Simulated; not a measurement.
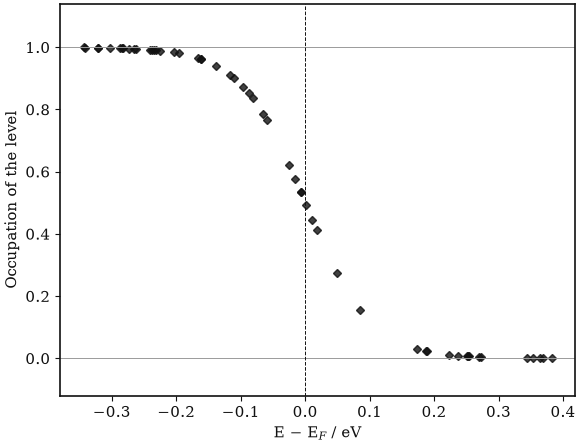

Occupations of the one-electron levels of the k mesh against their energy, from a run on CoPd, space group R-3m, 2 atoms in the cell, with the program.

### Name the smearing function and its width.

Fermi-Dirac smearing with a width of 0.05 eV. The occupations stay between 0 and 1 and have long exponential tails; the slope at the Fermi level is 1/(4 × width).

The run behind this (2 atoms in its input) took 3.3 min (wall time) on one thread of Arm Neoverse V1. The host was shared with other jobs. The program was a development build.
